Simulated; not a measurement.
# Al: single-point calculation

- system: Al (slab, 36 atoms in the cell)
- method: DFT PBE+D3(BJ), scalar-relativistic, plane waves, PAW, PAW set soft_1, no spin polarisation

The structure derives from a Materials Project entry. Figures and captions count atoms from 1; the log counts them from 0 in places.

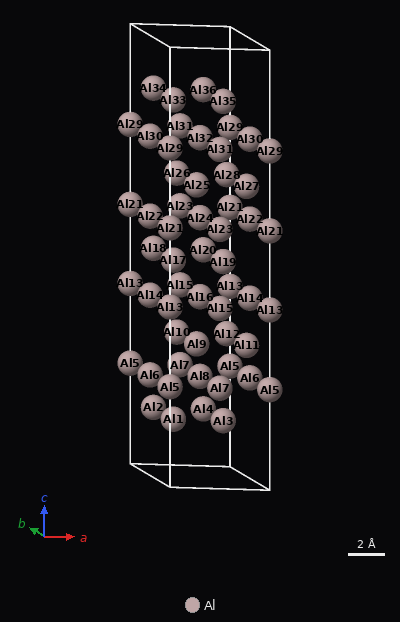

*The structure (spheres-only view of the cell of the calculation, with the vacuum cut short, seen slightly off an axis; atoms are numbered from 1 in the order of the input). An atom can appear more than once, as a periodic image.*

## Input
```yaml
crystal:
  lattice:
    - [5.6288445221, 0.0, 0.0]
    - [-2.814422261, 4.8747223501, 0.0]
    - [0.0, 0.0, 35.8073562139]
  atoms:
    - { symbol: Al, position: [0.1666666667, 0.3333333333, 0.1117088895] }
    - { symbol: Al, position: [0.1666666667, 0.8333333333, 0.1117088895] }
    - { symbol: Al, position: [0.6666666667, 0.3333333333, 0.1117088895] }
    - { symbol: Al, position: [0.6666666667, 0.8333333333, 0.1117088895] }
    - { symbol: Al, position: [0.0, 0.0, 0.1762280837] }
    - { symbol: Al, position: [0.0, 0.5, 0.1762280837] }
    - { symbol: Al, position: [0.5, 0.0, 0.1762280837] }
    - { symbol: Al, position: [0.5, 0.5, 0.1762280837] }
    - { symbol: Al, position: [0.3333333333, 0.1666666667, 0.240747278] }
    - { symbol: Al, position: [0.3333333333, 0.6666666667, 0.240747278] }
    - { symbol: Al, position: [0.8333333333, 0.1666666667, 0.240747278] }
    - { symbol: Al, position: [0.8333333333, 0.6666666667, 0.240747278] }
    - { symbol: Al, position: [0.0, 0.0, 0.3052664723] }
    - { symbol: Al, position: [0.0, 0.5, 0.3052664723] }
    - { symbol: Al, position: [0.5, 0.0, 0.3052664723] }
    - { symbol: Al, position: [0.5, 0.5, 0.3052664723] }
    - { symbol: Al, position: [0.1666666667, 0.3333333333, 0.3692823671] }
    - { symbol: Al, position: [0.1666666667, 0.8333333333, 0.3692823671] }
    - { symbol: Al, position: [0.6666666667, 0.3333333333, 0.3692823671] }
    - { symbol: Al, position: [0.6666666667, 0.8333333333, 0.3692823671] }
    - { symbol: Al, position: [0.0, 0.0, 0.4332765596] }
    - { symbol: Al, position: [0.0, 0.5, 0.4332765596] }
    - { symbol: Al, position: [0.5, 0.0, 0.4332765596] }
    - { symbol: Al, position: [0.5, 0.5, 0.4332765596] }
    - { symbol: Al, position: [0.3333333333, 0.1666666667, 0.4981718464] }
    - { symbol: Al, position: [0.3333333333, 0.6666666667, 0.4981718464] }
    - { symbol: Al, position: [0.8333333333, 0.1666666667, 0.4981718464] }
    - { symbol: Al, position: [0.8333333333, 0.6666666667, 0.4981718464] }
    - { symbol: Al, position: [0.0, 0.0, 0.5626837009] }
    - { symbol: Al, position: [0.0, 0.5, 0.5626837009] }
    - { symbol: Al, position: [0.5, 0.0, 0.5626837009] }
    - { symbol: Al, position: [0.5, 0.5, 0.5626837009] }
    - { symbol: Al, position: [0.1666666667, 0.3333333333, 0.6285679423] }
    - { symbol: Al, position: [0.1666666667, 0.8333333333, 0.6285679423] }
    - { symbol: Al, position: [0.6666666667, 0.3333333333, 0.6285679423] }
    - { symbol: Al, position: [0.6666666667, 0.8333333333, 0.6285679423] }
basis:
  ecutwfc: 420
kpoints:
  mp_grid: { grid: [6, 6, 1] }
hamiltonian:
  xc: pbe
  pseudopotentials: { kind: paw, paw: { folder: soft_1 } }
  dispersion: d3bj
scf:
  occupations: { method: gaussian, width: 0.1 }
output:
  forces: true
  eigenvalues: true
efield:
  axis: 3
  dipole_correction: true
  ramp_width: 0.04
```

Run on 2 threads of Intel Xeon (Sapphire Rapids), 32 GiB of memory available, shared host.

Launch command:
```bash
dft run input.yaml --threads 2 --pin off --max-ram 6144MiB --backend cpu --events-out ev --progress --plain --runs-dir out
```

## Output
```
Engine: dft, x86_64-unknown-linux-gnu
Pseudopotentials: kind: paw
Pseudopotential: Al, paw, valence charge 3, recommended cutoff 420 eV (normal), [file]
Functional definition: PBE
  parameter kappa = 0.804
  parameter beta = 0.06672455060314922
  exchange = pbe_x(kappa = kappa, mu = beta*pi^2/3)
  correlation = pbe_c(beta = beta)
Crystal: 36 atoms, lattice volume = 982.520 Å³
Basis set: ecut = 420 eV, 19235 PW (Γ), exchange–correlation on 80×80×480 points (8 copies of the dense FFT grid, shifted against one another)
Bands: 90, of which v1, the nominal top of the filled ones, is band 54 counted from 1 (53 counted from 0)
Symmetry: 24 space group operations
Space group: P3m1 (ITA 156), of the structure as read, at distance tolerance 9.9e-5 Å
k-points: 7 of 36 (time reversal used)
Non-local potential: Al, projectors of the file, l = 0: 2, l = 1: 2, l = 2: 1
PAW form: soft (Blöchl's): semilocal exchange-correlation on the pseudo side does not see the compensation charge
PAW one-centre angular grid: Al, 110 points (default); XC on 64 Gauss nodes
Initial density: superposition of atomic densities (neutral atoms: chi_scale 0, normalization atom)
Initial wavefunctions: pseudopotential atomic-orbital guess
Functional: x = pbe(κ = 0.804, μ = 0.2195149727645171), c = pbe(β = 0.06672455060314922)
SCF iter   1: F=—  HF=-19361.946419 eV  |F-HF|=—  |Δ(HF+E_count)|=         —  Δρ=2.05e-2  dr2=6.12e1  ethr=3.10e-3  p=0.000 e·Å  D=5.92e-9 V/Å  ΔV_dip=-0.00 eV  dr2_dipole=2.74e-1  V_vac-E_F(+/−)=7.00/7.00 eV  ⟨swp⟩=8.0  Hψ=3582  notcnv=0  defer=8
efield: sawtooth ramp at fractional position 0.8501 (placed from the atoms, in the widest stretch of the axis that holds none; the zero of the levels goes with the place), width 0.0400; the density the first Hamiltonian is built on has a dipole p = 0.000 e·Å; the dipole correction subtracts the counter field D = 5.92e-9 V/Å, which shifts the + side's vacuum level by -0.00 eV against the − side's; the planar-averaged density in the ramp window peaks in size at 1.2e-8 e/Å³
preconditioner: auto → LDOS  [metal: Δε(μ)=0.075 eV  Ē_g=6.775 eV  σ=0.100 eV  W_gap=0.38  n_scr=110 (ndim 8)  ℏωp=12.3 eV  f_vac=0.340  D(μ)=14.15/eV (n_scr^D=84)  β→1.0]
SCF iter   2: F=—  HF=-19359.010657 eV  |F-HF|=—  |Δ(HF+E_count)|=    2.94e0  Δρ=1.02e-2  dr2=1.77e1  ethr=3.10e-3  p=-0.020 e·Å  D=-3.67e-3 V/Å  ΔV_dip=0.13 eV  dr2_dipole=5.40e-2  V_vac-E_F(+/−)=2.84/2.71 eV  ⟨swp⟩=4.0  Hψ=1226  notcnv=0  defer=191
SCF iter   3: F=—  HF=-19358.050209 eV  |F-HF|=—  |Δ(HF+E_count)|=   9.60e-1  Δρ=2.23e-3  dr2=1.65e-1  ethr=3.10e-3  p=-0.000 e·Å  D=-6.27e-5 V/Å  ΔV_dip=0.00 eV  dr2_dipole=7.82e-3  V_vac-E_F(+/−)=4.39/4.39 eV  ⟨swp⟩=3.0  Hψ=869  notcnv=0  defer=191
SCF iter   4: F=—  HF=-19358.019681 eV  |F-HF|=—  |Δ(HF+E_count)|=   3.05e-2  Δρ=6.49e-4  dr2=7.11e-3  ethr=1.53e-4  p=0.000 e·Å  D=7.18e-5 V/Å  ΔV_dip=-0.00 eV  dr2_dipole=3.06e-4  V_vac-E_F(+/−)=4.16/4.16 eV  ⟨swp⟩=2.1  Hψ=1133  notcnv=0  defer=186
SCF iter   5: F=—  HF=-19358.021065 eV  |F-HF|=—  |Δ(HF+E_count)|=   1.38e-3  Δρ=1.82e-4  dr2=2.76e-3  ethr=6.58e-6  p=0.001 e·Å  D=2.62e-4 V/Å  ΔV_dip=-0.01 eV  dr2_dipole=1.29e-4  V_vac-E_F(+/−)=4.09/4.10 eV  ⟨swp⟩=2.7  Hψ=807  notcnv=0  defer=186
SCF iter   6: F=—  HF=-19358.021215 eV  |F-HF|=—  |Δ(HF+E_count)|=   1.50e-4  Δρ=5.82e-5  dr2=3.43e-4  ethr=2.56e-6  p=0.002 e·Å  D=3.26e-4 V/Å  ΔV_dip=-0.01 eV  dr2_dipole=4.26e-7  V_vac-E_F(+/−)=4.07/4.09 eV  ⟨swp⟩=2.1  Hψ=642  notcnv=0  defer=186
SCF iter   7: F=—  HF=-19358.021219 eV  |F-HF|=—  |Δ(HF+E_count)|=   4.65e-6  Δρ=1.33e-5  dr2=1.23e-5  ethr=3.18e-7  p=0.002 e·Å  D=3.75e-4 V/Å  ΔV_dip=-0.01 eV  dr2_dipole=1.20e-6  V_vac-E_F(+/−)=4.07/4.08 eV  ⟨swp⟩=2.1  Hψ=752  notcnv=0  defer=186
SCF iter   8: F=—  HF=-19358.021281 eV  |F-HF|=—  |Δ(HF+E_count)|=   6.19e-5  Δρ=4.16e-6  dr2=1.21e-6  ethr=1.14e-8  p=0.002 e·Å  D=3.99e-4 V/Å  ΔV_dip=-0.01 eV  dr2_dipole=2.65e-7  V_vac-E_F(+/−)=4.06/4.08 eV  ⟨swp⟩=2.7  Hψ=832  notcnv=0  defer=186
SCF iter   9: F=-19358.021281 eV  HF=-19358.021281 eV  |F-HF|=2.70e-8  |Δ(HF+E_count)|=   1.16e-7  Δρ=1.32e-6  dr2=6.77e-8  ethr=9.26e-11  p=0.002 e·Å  D=4.00e-4 V/Å  ΔV_dip=-0.01 eV  dr2_dipole=2.03e-8  V_vac-E_F(+/−)=4.06/4.08 eV  ⟨swp⟩=52.6  Hψ=6122  notcnv=0
SCF 1 converged in 9 iterations: F = -19358.021281 eV  dr2 = 6.77e-8
  greatest PAW one-centre occupation: 0.461 electrons in one spin orbital (limit 2), on the Al atom at site 3 (counted from 0), in its partial waves of l = 0
```

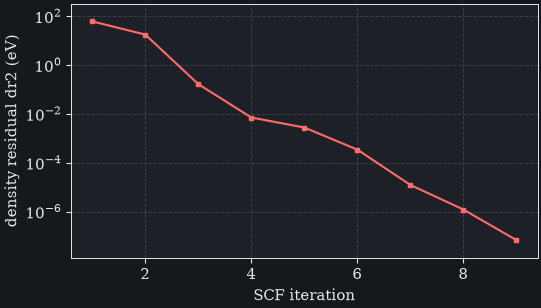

*Convergence of the self-consistent field: density residual dr2 against the SCF iteration.*

The residual falls at every step.

```
SCF converged after 9 iterations
Free energy (F): -19358.021281 eV
Harris-Foulkes:  -19358.021281 eV  (|F-HF|=2.70e-8)
Internal energy: -19357.928340 eV  (E = F + TS)
E sigma→0 (E₀):  -19357.974810 eV
Entropy (-TS):   -0.092941 eV (-2.582 meV/atom)
Fermi energy:    3.157027 eV
Dipole field:    D = 0.000313 V/Å  (p = 0.001701 e·Å, saw-weighted, corrected)
Work function:   Φ+ = 4.0620 eV   Φ− = 4.0733 eV
Levels:          The Fermi level and band energies are counted from a zero that moves with the ramp; work functions are not
--- Per-component energies (eV) ---
  E_band       = -130.342911
  E_kinetic    = 815.820374
  E_local      = -40136.471597  (includes V_loc(G=0)·N_el)
  E_nonlocal   = 364.938626
  E_hartree    = 20001.507971
  E_xc         = -1357.189162
  E_vxc        = -1050.211936  (∫ρ·V_xc dr)
  E_paw        = -16900.412662  (= ΣΔE_a)
  E_vpaw       = -127.423127  (= ΣTr[D̂ρ^β])
  E_aug_tail   = -0.000100  (compensation charges beyond the density's cutoff)
  E_efield     = 0.000000  (sawtooth field / dipole correction)
  E_vefield    = 0.000716  (∫n·V_field dr)
  E_ewald      = 17865.090881
  E_disp       = -11.212670  (pairwise vdW)
  E_smearing   = -0.092941  (= −TS)
  E_closure    = -0.000000  (closes the sum)
  Σ components = -19358.021281   (vs F -19358.021281, Δ=0.00e0)
--- Forces (eV/Å), atoms counted from 1 ---
  atom   1  Al     0.00000000     0.00000000    -0.12234828
  atom   2  Al     0.00000000     0.00000000    -0.12234828
  atom   3  Al     0.00000000     0.00000000    -0.12234828
  atom   4  Al     0.00000000     0.00000000    -0.12234828
  atom   5  Al    -0.00000000     0.00000000     0.11433404
  atom   6  Al    -0.00000000     0.00000000     0.11433404
  atom   7  Al    -0.00000000     0.00000000     0.11433404
  atom   8  Al    -0.00000000     0.00000000     0.11433404
  atom   9  Al    -0.00000000    -0.00000000    -0.02758469
  atom  10  Al    -0.00000000    -0.00000000    -0.02758469
  atom  11  Al    -0.00000000    -0.00000000    -0.02758469
  atom  12  Al    -0.00000000    -0.00000000    -0.02758469
  atom  13  Al    -0.00000000    -0.00000000     0.03397090
  atom  14  Al    -0.00000000    -0.00000000     0.03397090
  atom  15  Al    -0.00000000    -0.00000000     0.03397090
  atom  16  Al    -0.00000000    -0.00000000     0.03397090
  atom  17  Al    -0.00000000     0.00000000    -0.00216534
  atom  18  Al    -0.00000000     0.00000000    -0.00216534
  atom  19  Al    -0.00000000     0.00000000    -0.00216534
  atom  20  Al    -0.00000000     0.00000000    -0.00216534
  atom  21  Al     0.00000000    -0.00000000     0.00347249
  atom  22  Al    -0.00000000    -0.00000000     0.00347249
  atom  23  Al    -0.00000000    -0.00000000     0.00347249
  atom  24  Al    -0.00000000    -0.00000000     0.00347249
  atom  25  Al     0.00000000    -0.00000000    -0.00566974
  atom  26  Al     0.00000000    -0.00000000    -0.00566974
  atom  27  Al    -0.00000000    -0.00000000    -0.00566974
  atom  28  Al    -0.00000000    -0.00000000    -0.00566974
  atom  29  Al     0.00000000     0.00000000     0.02325074
  atom  30  Al     0.00000000     0.00000000     0.02325074
  atom  31  Al     0.00000000     0.00000000     0.02325074
  atom  32  Al     0.00000000     0.00000000     0.02325074
  atom  33  Al     0.00000000     0.00000000    -0.01724118
  atom  34  Al     0.00000000     0.00000000    -0.01724118
  atom  35  Al    -0.00000000     0.00000000    -0.01724118
  atom  36  Al    -0.00000000     0.00000000    -0.01724118
  max |Σ_I F_I| component: 7.57e-5 eV/Å
--- Band table (eV; the first three rows and the last of 7) ---
  k-point 0: bands = ["-8.1294", "-7.8648", "-7.4807", "-6.9301", "-6.2541", "-5.4427", "-4.4695", "-3.3814", "-2.1046", "-2.0955", "-2.0955", "-2.0955", "-2.0210", "-2.0210", "-2.0210", "-1.8362", "-1.8362", "-1.8362", "-1.7776", "-1.7776", "-1.7776", "-1.4630", "-1.4630", "-1.4630", "-1.4368", "-1.4368", "-1.4368", "-1.0131", "-1.0131", "-1.0131", "-0.9509", "-0.8565", "-0.8565", "-0.8565", "-0.5283", "-0.5283", "-0.5283", "0.0880", "0.0880", "0.0880", "0.5126", "0.5126", "0.5126", "0.5548", "0.6653", "0.6653", "0.6653", "1.2356", "1.2356", "1.2356", "1.8759", "1.8759", "1.8759", "2.0394", "2.6023", "2.6023", "2.6023", "2.6990", "2.6990", "2.6990", "3.5741", "3.7944", "3.7944", "3.7944", "4.0235", "4.0235", "4.0235", "4.7834", "4.7834", "4.7834", "4.9987", "4.9987", "4.9987", "5.0431", "6.2541", "6.2966", "6.2966", "6.2966", "6.4595", "6.4595", "6.4595", "7.0279", "7.2948", "7.6183", "7.6183", "7.6183", "7.9177", "7.9177", "7.9177", "8.3081"]
  k-point 1: bands = ["-7.9568", "-7.6924", "-7.3087", "-6.7587", "-6.0835", "-5.2729", "-4.3006", "-3.8803", "-3.6221", "-3.2496", "-3.2135", "-2.8821", "-2.8821", "-2.7149", "-2.6262", "-2.6262", "-2.2583", "-2.2583", "-2.0673", "-1.9364", "-1.7315", "-1.7315", "-1.2906", "-1.1184", "-1.1184", "-0.9157", "-0.9157", "-0.7897", "-0.7016", "-0.7016", "-0.4041", "-0.3772", "-0.3772", "-0.3303", "-0.3303", "0.0348", "0.1662", "0.3921", "0.3921", "0.7164", "0.7336", "0.7336", "0.7972", "0.9155", "0.9556", "0.9556", "1.2641", "1.4542", "1.4542", "1.7000", "2.1010", "2.1010", "2.1989", "2.4079", "2.7086", "2.7086", "2.7598", "3.1363", "3.1363", "3.1396", "3.6562", "3.6856", "3.6856", "3.7312", "4.1269", "4.1269", "4.6826", "4.7064", "4.9360", "4.9360", "5.1988", "5.5341", "5.5341", "5.9394", "5.9635", "5.9635", "6.1127", "6.4124", "6.6942", "6.6942", "6.8591", "6.8591", "6.9539", "7.1932", "7.4351", "7.4351", "7.4616", "7.4873", "7.4873", "7.5637"]
  k-point 2: bands = ["-7.4403", "-7.1767", "-6.7942", "-6.2459", "-5.5730", "-5.3940", "-5.1334", "-4.7649", "-4.7561", "-4.2148", "-3.7956", "-3.5526", "-3.3795", "-3.3795", "-3.1222", "-3.1222", "-2.7563", "-2.7514", "-2.7514", "-2.7116", "-2.2190", "-2.2190", "-1.8031", "-1.5761", "-1.5761", "-1.4349", "-0.8046", "-0.8046", "-0.7427", "-0.3065", "0.0724", "0.0724", "0.4820", "0.5174", "0.5174", "0.6418", "0.6418", "1.1979", "1.2810", "1.2810", "1.3905", "1.3905", "1.5881", "1.7385", "1.7385", "2.1653", "2.1653", "2.4470", "2.6715", "2.7607", "2.8086", "2.8086", "2.9724", "3.1941", "3.1941", "3.5420", "3.5944", "3.5944", "3.7115", "4.0063", "4.0063", "4.1911", "4.3546", "4.3546", "4.4125", "4.4966", "4.4966", "4.7223", "4.9366", "4.9366", "5.1866", "5.3290", "5.3290", "5.5391", "5.5391", "5.6473", "5.6860", "5.6860", "5.9519", "6.3133", "6.3133", "6.3448", "6.8030", "6.8030", "6.8402", "6.9005", "6.9005", "7.0311", "7.2762", "7.2762"]
  k-point 6: bands = ["-6.0726", "-6.0726", "-6.0726", "-5.8110", "-5.8110", "-5.8110", "-5.4319", "-5.4319", "-5.4319", "-4.8882", "-4.8882", "-4.8882", "-4.2219", "-4.2219", "-4.2219", "-3.4212", "-3.4212", "-3.4212", "-2.4611", "-2.4611", "-2.4611", "-1.3886", "-1.3886", "-1.3886", "-0.1813", "-0.1242", "-0.1242", "-0.1242", "-0.0660", "-0.0647", "0.0684", "0.1414", "0.2020", "0.4079", "0.4703", "0.5319", "0.8945", "0.9209", "0.9742", "0.9742", "0.9742", "1.0447", "1.1819", "2.0090", "2.0431", "2.4364", "2.4364", "2.4364", "2.4841", "2.5582", "2.7404", "2.9340", "3.6270", "3.8284", "3.8284", "3.8284", "4.2532", "4.6750", "4.7257", "4.8935", "5.1154", "5.1154", "5.1154", "5.7576", "5.7576", "5.7576", "5.8421", "5.8787", "5.8787", "5.8787", "5.9085", "5.9085", "5.9085", "5.9862", "6.2259", "6.2259", "6.2259", "6.2778", "6.3368", "6.3368", "6.3368", "6.5169", "6.5169", "6.5169", "6.7120", "6.7592", "6.7592", "6.7592", "6.7672", "6.7672"]
```

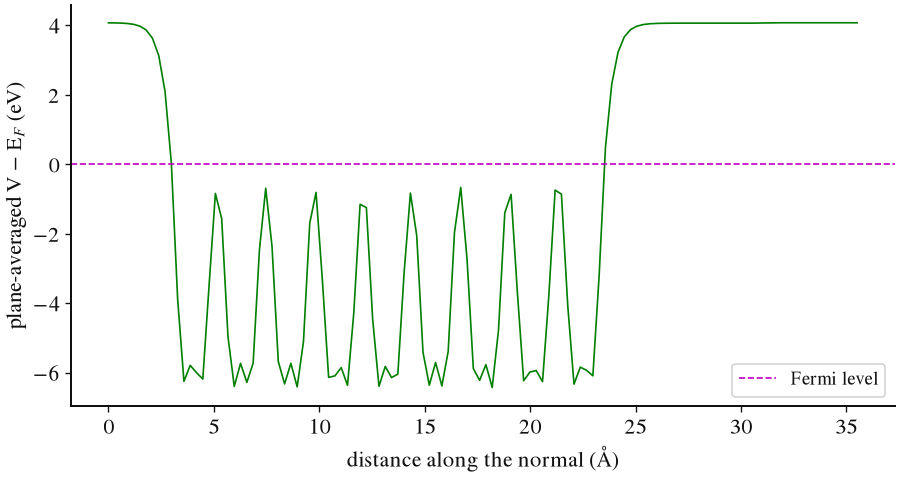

*Plane average of the electrostatic potential energy of an electron across the cell, from the Fermi level.*

The vacuum level lies 4.06 eV above the Fermi level.

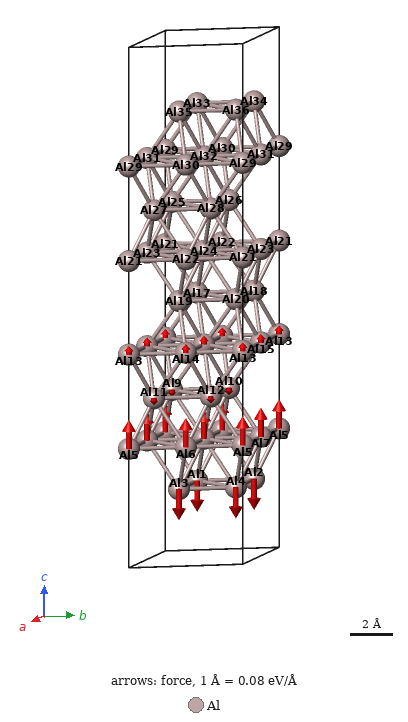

*Forces on the atoms as red arrows (ball-and-stick view of the cell of the calculation, with the vacuum cut short, seen slightly off an axis; atoms are numbered from 1 in the order of the input); the smallest are left out.*

The largest act on Al1, Al2, Al3, Al4 (0.12 eV/Å); Al5, Al6, Al7, Al8 (0.11 eV/Å). The geometry is not a stationary point of this energy.

## Results in brief

| quantity | value |
| --- | --- |
| outcome | converged |
| electrons treated | 108 |
| free energy | −19358.0213 eV |
| work function, top face | 4.06 eV |
| work function, bottom face | 4.07 eV |
| Fermi energy | 3.157 eV |
| gap on the k-point mesh | none (metallic) |
| work function (upper face) | 4.06 eV |
| largest force (length of the vector) | 0.122 eV/Å |
| wall time | 26 s (CPU time 52 s) |
| peak memory | 1.5 GiB |
